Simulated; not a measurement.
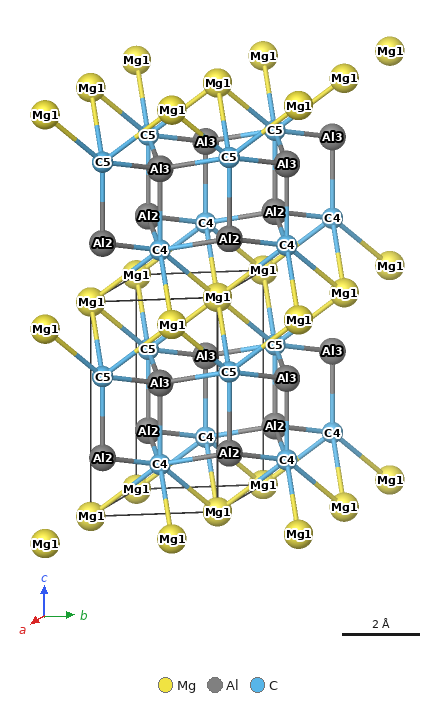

*The input geometry (ball-and-stick view of the cell of the calculation, repeated 2 × 2 × 2, seen slightly off an axis; atoms are numbered from 1 in the order of the input). An atom can appear more than once, as a periodic image.*

## Single-point calculation, with input and output: MgAl2C2

MgAl2C2 (P-3m1, 5 atoms in the cell), computed with DFT, r2SCAN, plane waves, PAW, no spin polarisation.

The structure derives from a Materials Project entry. The geometry comes from this level: r2SCAN. It belongs to a series of runs on one base structure; here: own cell. Figures and captions count atoms from 1; the log counts them from 0 in places.

Input:
```yaml
crystal:
  lattice:
    - [3.3727360089, 0.0, 0.0]
    - [-1.6863680044, 2.920875064, 0.0]
    - [0.0, 0.0, 5.7841778082]
  atoms:
    - { symbol: Mg, position: [0.0, 0.0, 0.0] }
    - { symbol: Al, position: [0.6666666667, 0.3333333333, 0.3505364214] }
    - { symbol: Al, position: [0.3333333333, 0.6666666667, 0.6494635786] }
    - { symbol: C, position: [0.3333333333, 0.6666666667, 0.2703444155] }
    - { symbol: C, position: [0.6666666667, 0.3333333333, 0.7296555845] }
kpoints:
  mp_grid: { grid: [9, 9, 4] }
hamiltonian:
  xc: r2scan
scf:
  occupations: { method: fixed }
  n_extra_bands: 5
output:
  forces: true
  stress: true
  eigenvalues: true
```

Launched with:
```bash
dft run input.yaml --threads 2 --pin off --max-ram 3686MiB --backend cpu --events-out ev --progress --plain --runs-dir out
```

What the program printed:
```
scf.n_extra_bands = 5 over 12 filled bands (N_el = 24.0): the run solves 17 bands
Engine: dft, aarch64-unknown-linux-gnu
Pseudopotentials: kind: paw
Pseudopotential: Mg, paw, valence charge 10, recommended cutoff 500 eV (meta_gga), Mg.paw
Pseudopotential: Al, paw, valence charge 3, recommended cutoff 500 eV (meta_gga), Al.paw
Pseudopotential: C, paw, valence charge 4, recommended cutoff 500 eV (meta_gga), C.paw
Functional definition: r2SCAN
  parameter k0 = 0.174
  parameter k1 = 0.065
  parameter a1 = 4.9479
  exchange = r2scan_x(k0 = k0, k1 = k1, a1 = a1)
  correlation = r2scan_c
Crystal: 5 atoms, lattice volume = 56.982 Å³
Basis set: ecut = 500 eV, 1461 PW (Γ), exchange–correlation on 100×100×180 points (64 copies of the dense FFT grid, shifted against one another)
Bands: 17, of which v1, the nominal top of the filled ones, is band 12 counted from 1 (11 counted from 0)
Symmetry: 12 space group operations
Space group: P-3m1 (ITA 164), of the structure as read, at distance tolerance 3.8e-5 Å
k-points: 43 of 324
Non-local potential: Mg, projectors of the file, l = 0: 3, l = 1: 2, l = 2: 1
Non-local potential: Al, projectors of the file, l = 0: 2, l = 1: 2, l = 2: 1
Non-local potential: C, projectors of the file, l = 0: 2, l = 1: 2, l = 2: 1
PAW form: soft (Blöchl's): semilocal exchange-correlation on the pseudo side does not see the compensation charge
PAW frozen core: Mg, regenerated for the run's functional (the file was generated under x = pbe(κ = 0.804, μ = 0.2195149727645171), c = pbe(β = 0.06672455060314922))
PAW frozen core: Al, regenerated for the run's functional (the file was generated under x = pbe(κ = 0.804, μ = 0.2195149727645171), c = pbe(β = 0.06672455060314922))
PAW frozen core: C, regenerated for the run's functional (the file was generated under x = pbe(κ = 0.804, μ = 0.2195149727645171), c = pbe(β = 0.06672455060314922))
PAW one-centre angular grid: Mg, 302 points (default); XC on 224 Gauss nodes
PAW one-centre angular grid: Al, 302 points (default); XC on 160 Gauss nodes
PAW one-centre angular grid: C, 302 points (default); XC on 239 of its mesh's 2573 points in the sphere
Initial density: superposition of atomic densities (neutral atoms: chi_scale 0, normalization atom), corrected by the library's trained network
Initial wavefunctions: pseudopotential atomic-orbital guess
Functional: x = r2scan, c = r2scan; τ floored in thin density (d = 2e-4 eV/Å³)
SCF iter   1: F=—  HF=-3511.374052 eV  |F-HF|=—  |Δ(HF+E_count)|=         —  Δρ=6.89e-3  dr2=1.71e-2  dr2_τ=2.79e-1  ethr=1.77e-3  ⟨swp⟩=4.9  Hψ=3537  notcnv=0  defer=122
preconditioner: auto → none  [insulator: Δε(μ)=2.151 eV  Ē_g=11.116 eV  n_scr=10 (ndim 8)  ℏωp=19.7 eV  f_vac=0.000  ε∞_Penn≈4.1]
SCF iter   2: F=—  HF=-3511.511092 eV  |F-HF|=—  |Δ(HF+E_count)|=   1.37e-1  Δρ=3.84e-3  dr2=5.21e-3  dr2_τ=1.15e-4  ethr=7.13e-5  ⟨swp⟩=2.9  Hψ=1728  notcnv=0  defer=127
SCF iter   3: F=—  HF=-3511.512231 eV  |F-HF|=—  |Δ(HF+E_count)|=   1.14e-3  Δρ=7.85e-4  dr2=3.87e-4  dr2_τ=1.34e-5  ethr=2.17e-5  ⟨swp⟩=2.0  Hψ=1091  notcnv=0  defer=127
SCF iter   4: F=—  HF=-3511.512216 eV  |F-HF|=—  |Δ(HF+E_count)|=   1.53e-5  Δρ=3.92e-4  dr2=2.29e-4  dr2_τ=1.52e-5  ethr=1.61e-6  ⟨swp⟩=2.0  Hψ=1120  notcnv=0  defer=127
SCF iter   5: F=—  HF=-3511.512155 eV  |F-HF|=—  |Δ(HF+E_count)|=   6.12e-5  Δρ=5.17e-5  dr2=4.88e-6  dr2_τ=1.78e-7  ethr=9.55e-7  ⟨swp⟩=2.0  Hψ=944  notcnv=0  defer=67
SCF iter   6: F=—  HF=-3511.512154 eV  |F-HF|=—  |Δ(HF+E_count)|=   4.32e-7  Δρ=2.62e-5  dr2=2.18e-7  dr2_τ=1.23e-8  ethr=2.03e-8  ⟨swp⟩=2.0  Hψ=934  notcnv=0  defer=43
SCF iter   7: F=-3511.512155 eV  HF=-3511.512155 eV  |F-HF|=9.06e-9  |Δ(HF+E_count)|=   3.93e-7  Δρ=9.66e-6  dr2=6.87e-8  dr2_τ=3.54e-9  ethr=4.17e-10  ⟨swp⟩=9.3  Hψ=4164  notcnv=0
SCF 1 converged in 7 iterations: F = -3511.512155 eV  dr2 = 6.87e-8
  greatest PAW one-centre occupation: 1.000 electrons in one spin orbital (limit 2), on the Mg atom at site 0 (counted from 0), in its partial waves of l = 0
SCF converged after 7 iterations
Free energy (F): -3511.512155 eV
Harris-Foulkes:  -3511.512155 eV  (|F-HF|=9.06e-9)
Internal energy: -3511.512155 eV  (E = F + TS)
E sigma→0 (E₀):  -3511.512155 eV
Fermi energy:    8.576952 eV
--- Per-component energies (eV) ---
  E_band       = -293.680995
  E_kinetic    = 307.399489
  E_local      = -1831.952889  (includes V_loc(G=0)·N_el)
  E_nonlocal   = 166.659288
  E_hartree    = 676.599683
  E_xc         = -199.685760
  E_vxc        = -237.898536  (∫ρ·V_xc dr)
  E_paw        = -1444.051162  (= ΣΔE_a)
  E_vpaw       = -63.136578  (= ΣTr[D̂ρ^β])
  E_aug_tail   = 0.000005  (compensation charges beyond the density's cutoff)
  E_vtau       = 12.051583  (kinetic-family band-sum trace: ∫τ·v_τ [+ j·A + Jᵃ·Aᵃ] dr)
  E_ewald      = -1186.284836
  E_core_change = -0.195972  (= ΣΔE_core)
  E_smearing   = -0.000000  (= −TS)
  E_closure    = -0.000000  (closes the sum)
  Σ components = -3511.512155   (vs F -3511.512155, Δ=0.00e0)
--- Forces (eV/Å), atoms counted from 1 ---
  atom   1  Mg     0.00000000     0.00000000     0.00000000
  atom   2  Al     0.00000000     0.00000000    -0.00000221
  atom   3  Al     0.00000000     0.00000000     0.00000221
  atom   4  C      0.00000000     0.00000000     0.00037504
  atom   5  C     -0.00000000     0.00000000    -0.00037504
  max |Σ_I F_I| component: 5.42e-20 eV/Å
--- Stress (GPa, compression-positive) ---
        0.000928      -0.000000       0.000000
       -0.000000       0.000928       0.000000
        0.000000       0.000000       0.005065
  P = ⅓ Tr σ = 0.0023 GPa (0.023 kbar)
--- Band table (eV; the first three rows and the last of 43) ---
  k-point 0: bands = ["-69.5703", "-34.6768", "-34.6682", "-34.6682", "-5.4183", "-2.8355", "1.9277", "7.4372", "7.4372", "8.3643", "8.3726", "8.3726", "12.4622", "13.7463", "15.8654", "15.8654", "16.0941"]
  k-point 1: bands = ["-69.5703", "-34.6768", "-34.6682", "-34.6682", "-5.2685", "-3.2456", "2.7805", "7.0666", "7.5144", "7.5144", "8.2758", "8.2758", "13.1590", "14.1928", "15.7785", "15.7785", "15.8622"]
  k-point 2: bands = ["-69.5703", "-34.6768", "-34.6682", "-34.6682", "-5.0621", "-3.6685", "4.3267", "5.2357", "7.6177", "7.6177", "8.1528", "8.1528", "13.5881", "14.6263", "15.7551", "15.7551", "15.9968"]
  k-point 42: bands = ["-69.5694", "-34.6779", "-34.6779", "-34.6743", "-2.0743", "-2.0743", "2.9390", "2.9390", "3.2228", "4.3981", "7.4284", "7.4284", "12.5894", "12.5894", "13.4052", "15.6495", "17.0606"]
```

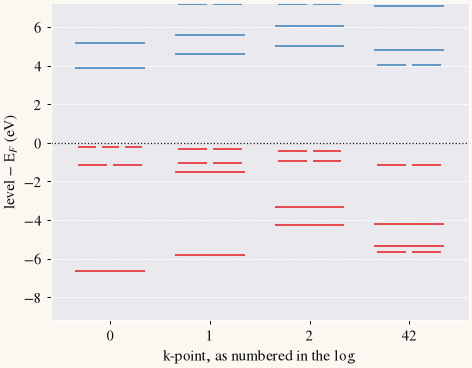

*Kohn–Sham levels near the Fermi level (dotted) at the few k-points that the log prints; levels within 0.02 eV of each other stand side by side.*

Among these points the highest filled and lowest empty levels are 4.09 eV apart; the gap on the full mesh, 2.23 eV, has an edge at a point that isn't printed.

Results in brief:

```csv
quantity,value
outcome,converged
space group (tolerance 0.01 Å),P-3m1 (164)
electrons treated,24
free energy,−3511.5122 eV
Fermi energy,8.577 eV
gap on the k-point mesh,2.23 eV
pressure,0.00 GPa
largest force (length of the vector),under 0.001 eV/Å
hardware,"2 threads of Arm Neoverse V1, 24 GiB of memory available, shared host"
wall time,3.6 s (CPU time 7 s)
peak memory,0.46 GiB
```
